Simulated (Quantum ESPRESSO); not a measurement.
# Vibrational spectrum of crystalline Al

Al in the cubic space group Fm3̄m, a = 3.978 Å. The phonons were computed with LDA in Quantum ESPRESSO by linear response on a 4 × 4 × 4 mesh of wavevectors (a plane-wave cutoff of 599 eV and 16 × 16 × 16 k-points).

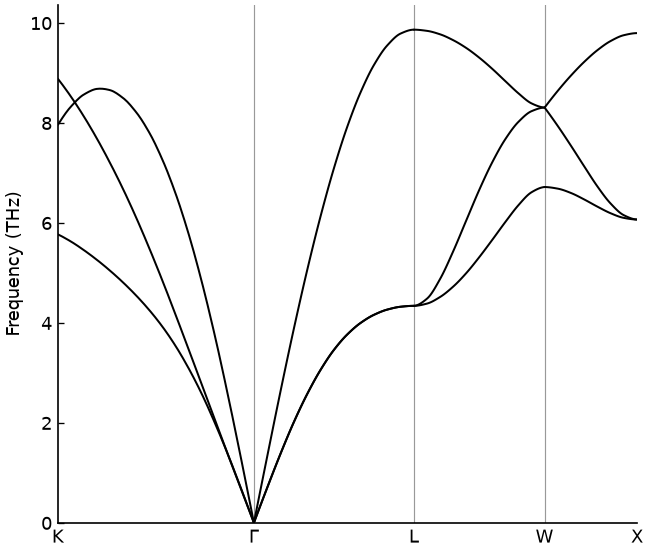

There is one atom in the primitive cell, so all three branches are acoustic. The highest frequency on these lines is 9.87 THz, at L. The slopes of the acoustic branches next to Γ give speeds of sound towards K of 3.9 km/s for the two transverse waves and 7.4 km/s for the longitudinal one. Along Γ–L, for example, the two lowest branches coincide: they are the transverse acoustic pair, which reaches 4.34 THz at L.

| point | frequencies (THz) |
| --- | --- |
| K | 5.77, 7.96, 8.88 |
| Γ | 0.00 (3×) |
| L | 4.34 (2×), 9.87 |
| W | 6.72, 8.31 (2×) |
| X | 6.07 (2×), 9.80 |

Wall times in the study that this comes from, which may hold more runs than are used here (LDA, Al, 1 atom, cutoff 598.7 eV), all on 8 MPI ranks of Arm Neoverse N1, shared host:

| program | run | k-mesh | q-mesh | wall time |
| --- | --- | --- | --- | --- |
| Quantum ESPRESSO's pw.x | SCF | 16×16×16 | – | 2.5 s |
| Quantum ESPRESSO's ph.x | phonons by linear response | 16×16×16 | 4×4×4 | 4 min |
| Quantum ESPRESSO's epw.x | Wannier functions and couplings on the coarse meshes | 12×12×12 | 4×4×4 | 8.2 min |

Each time is that of one step. Some steps read the files of earlier runs, which need not all be listed here.

[This study's Quantum ESPRESSO runs used version 7.5.]
